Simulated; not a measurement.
# How fast states decay through Bi2Te2S, part 3 of 3

How good a tunnel barrier is Bi2Te2S, and along which direction does it leak most?

PBE DFT, plane waves, PAW files (the session's first sound run).

So far, decay constant at the filling level, slowest listed point (Å⁻¹): step 3 (complex bands) 0.13; step 6 (complex bands under strain, strain -0.01) 0.176.

## (8) Complex bands under strain, strain 0.01 (continued)

Level of this step: PBE DFT, plane waves, PAW files; complex bands by layer matching along the plane's normal.

K parallel (0, 0); values up to 1.5 1/Å, a degenerate pair printed once or twice; energies at which all values exceed this have no row. Table of Im kz of the slowest decaying states by energy, zero at the highest filled level on the SCF mesh:

| energy (eV) | decay 1 (Å⁻¹) | decay 2 (Å⁻¹) | decay 3 (Å⁻¹) | decay 4 (Å⁻¹) |
| --- | --- | --- | --- | --- |
| -1.0000 | 0.0425 | 0.255 | 0.775 | 0.825 |
| -0.7500 | 0.202 | 0.295 | 0.719 | 0.817 |
| -0.5000 | 0.318 | 0.646 | 0.806 | 0.959 |
| -0.2500 | 0.203 | 0.341 | 0.528 | 0.794 |
| 0.0000 | 0.00746 | 0.268 | 0.469 | 0.780 |
| 0.2500 | 0.238 | 0.287 | 0.555 | 0.765 |
| 0.5000 | 0.203 | 0.284 | 0.582 | 0.750 |
| 0.7500 | 0.0774 | 0.262 | 0.592 | 0.733 |
| 1.0000 | 0.0815 | 0.219 | 0.593 | 0.715 |
| 1.2500 | 0.136 | 0.192 | 0.589 | 0.696 |
| 1.5000 | 0.222 | 0.582 | 0.675 | 0.866 |

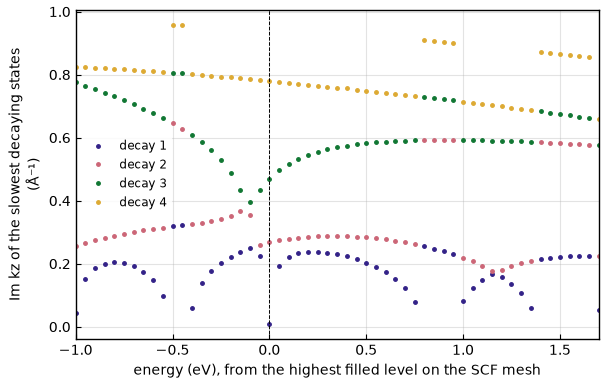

Im kz of the slowest decaying states, plotted against energy.

K parallel (0, 0.0729); values up to 1.5 1/Å, a degenerate pair printed once or twice; energies at which all values exceed this have no row. The Im kz of the slowest decaying states by energy, zero at the highest filled level on the SCF mesh:

```
energy (eV)  decay 1 (Å⁻¹)  decay 2 (Å⁻¹)  decay 3 (Å⁻¹)  decay 4 (Å⁻¹)
    -1.0000          0.178          0.250          0.774          0.915
    -0.7500          0.114          0.205          0.247          0.734
    -0.5000          0.184          0.199          0.694          0.906
    -0.2500         0.0939          0.192          0.332          0.666
     0.0000          0.264          0.361          0.648          0.853
     0.2500          0.145          0.287          0.346          0.638
     0.5000          0.213          0.288          0.289          0.630
     0.7500          0.196          0.248          0.271          0.624
     1.0000          0.206          0.235          0.616          0.751
     1.2500          0.106          0.141          0.169          0.608
     1.5000          0.179          0.598          0.702          0.884
```

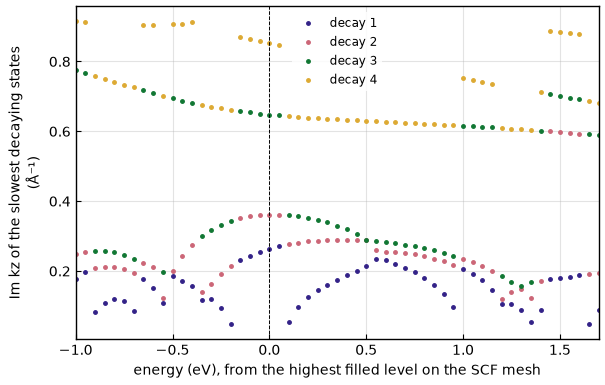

Im kz of the slowest decaying states against energy.

At the listed wavevectors the last open channel is at +0.05 eV and the next at +0.80 eV on the grid. At +0.40 eV, the grid energy nearest the filling level (the middle of the gap on the SCF mesh), the slowest state at the listed wavevectors decays with κ = 0.188 Å⁻¹, its amplitude falling by e over 5.3 Å; the first such run, plane (001), gave 0.177 Å⁻¹ over as many of its listed wavevectors.

## (9) The same cell, other settings

This step: PBE DFT, plane waves, PAW files; complex bands by layer matching along the plane's normal; changed: output.transmission.de = 0.5, output.transmission.e_range = [-2, 2], scf.max_iter = 75.

This run repeats an earlier one, its twin (the complex run, plane (001)), with three settings changed (output.transmission.e_range, output.transmission.de, scf.max_iter; files written aside). The setting was drawn as a possible misstep, on purpose. Where the input is shown as a difference, that is against the step before, not the twin.

input.yaml reads:

```yaml
crystal:
  lattice:
    - [4.316810243, 0.0, 0.0]
    - [2.1584051215, 3.7384673338, 0.0]
    - [2.1584051215, 1.2461557779, 10.0561645489]
  atoms:
    - { symbol: Bi, position: [0.599054, 0.599054, 0.202838] }
    - { symbol: Bi, position: [0.406365, 0.406365, 0.780905] }
    - { symbol: Te, position: [0.004634, 0.004634, 0.986098] }
    - { symbol: Te, position: [0.20698, 0.20698, 0.37906] }
    - { symbol: S, position: [0.782966, 0.782966, 0.651102] }
kpoints:
  mp_grid: { grid: [6, 6, 6] }
scf:
  occupations: { method: fixed }
  max_iter: 75
hamiltonian:
  xc: pbe
output:
  eigenvalues: true
  transmission:
    leads: [[0, 0]]
    kpoints: [[0.0, 0.0], [0.0, -0.0755], [0.5, 0.0]]
    e_range: [-2, 2]
    de: 0.5
```

Started as:

```
$ dft run input.yaml --threads 2 --pin off --max-ram 4096MiB --backend cpu --events-out ev --progress --plain --runs-dir out
```

Numbers of over 12 decimals in the logs are rounded to 6 here.

The log of the run:

```text
[...]
Crystal: 5 atoms, lattice volume = 162.289 Å³
Basis set: ecut = 420 eV, 3165 PW (Γ)
Bands: 41, of which v1, the nominal top of the filled ones, is band 34 counted from 1 (33 counted from 0)
Symmetry: 6 space group operations
[...]
k-points: 32 of 216 (time reversal used)
[...]
SCF iter   1: F=—  HF=-39656.296529 eV  |F-HF|=—  |Δ(HF+E_count)|=         —  Δρ=1.92e-3  dr2=2.06e-2  ethr=1.77e-3  ⟨swp⟩=5.4  Hψ=4461  notcnv=0  defer=141
[...]
SCF iter   7: F=-39656.292174 eV  HF=-39656.292174 eV  |F-HF|=7.70e-8  |Δ(HF+E_count)|=   5.91e-7  Δρ=5.71e-6  dr2=6.49e-8  ethr=1.47e-10  ⟨swp⟩=11.0  Hψ=6185  notcnv=0
SCF 1 converged in 7 iterations: F = -39656.292174 eV  dr2 = 6.49e-8
[...]
transmission: 16 of 48 steps passed
transmission: 32 of 48 steps passed
transmission: 48 of 48 steps passed
SCF converged after 7 iterations
Free energy (F): -39656.292174 eV
[...]
Internal energy: -39656.292174 eV  (E = F + TS)
E sigma→0 (E₀):  -39656.292174 eV
Fermi energy:    8.006269 eV
[...]
--- Band table (eV; the first three rows and the last of 32) ---
  k-point 0: bands = [... 30 lower, 6.9447, 7.5986, 7.5986, 8.0063, 8.8321, 9.3967, 9.3967, 10.3976, ... 3 higher]
  k-point 1: bands = [... 30 lower, 6.9563, 7.5720, 7.5720, 7.9975, 8.8755, 9.4583, 9.4583, 10.3721, ... 3 higher]
  k-point 2: bands = [... 30 lower, 6.9818, 7.5181, 7.5181, 7.9822, 8.9629, 9.6025, 9.6025, 10.3169, ... 3 higher]
  k-point 31: bands = [... 30 lower, 5.6876, 6.5934, 7.2630, 7.5093, 9.8627, 10.1987, 10.6202, 11.9733, ... 3 higher]
--- Transmission ---
  basis      : 151 plane waves across, 16 finite elements along
  points     : 3, as listed
[...]
crystal 0  : S1Bi2Te2, at the sites [0, 0], period 10.0562 Å: whole cells are its period
[...]
channels       : 0.000000e0 a spin
[...]
slowest decay  : 0.1275 /Å at (0.5000, 0.0000)
```

Wall time 51 s (2 threads of Arm Neoverse N1, shared host); peak memory 0.51 GiB; 64 s of CPU time.

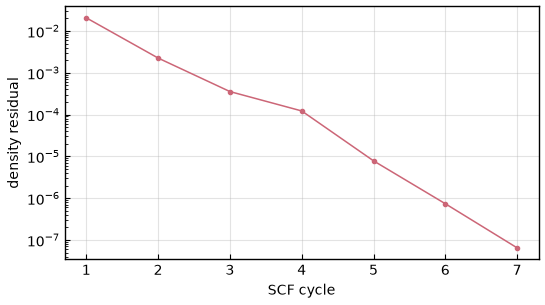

Residual by cycle in this run.

The run finished. A setting was moved off its sound value on purpose, so it serves as a test and not as the result.

The fault put into the input: an energy step too wide for a conductance (output.transmission.de = 0.5 and output.transmission.e_range = [-2, 2]).

The two runs compared:

```
                                                       quantity  this run  sound run  difference
         decay constant at the filling level, zone centre (Å⁻¹)   0.21534    0.23079     -0.0154
decay constant at the filling level, slowest listed point (Å⁻¹)    0.1275       0.13    -0.00250
```

The two runs differ clearly in the decay constant at the filling level, zone centre: 0.215 Å⁻¹ against 0.231 Å⁻¹.

## (10) What came out

```yaml
band_gap: 0.745 eV
least_decay_constant_at_mid_gap_normal_to_001: 0.13 Å⁻¹
least_decay_constant_on_a_mesh_normal_to_001: 0.130 Å⁻¹
least_decay_constant_strain_minus_0p01: 0.176 Å⁻¹
least_decay_constant_strain_plus_0p01: 0.188 Å⁻¹
```

With PBE, the slowest decay at the wavevectors tried is κ = 0.13 Å⁻¹, normal to (001). Through such a film the transmission near mid-gap falls as exp(−2κd), a factor of ten every 8.9 Å. A free electron under a barrier of half the gap would need a mass of 0.17 mₑ to decay at this rate. The slowest decay isn't at the zone centre. A semilocal functional narrows gaps, while spin-orbit coupling, left out here, narrows them in compounds of heavy elements, so the error in κ can go either way.

[Logs are printed without paths, hosts, clocks, repeated set-up lines and the standing remarks that a program may print on its own settings, such as how far it seeks lower states.]

[Hosts, paths, dates, database ids (printed as entryN), source tags and the programs' standing remarks are cut or masked in the printed files.]
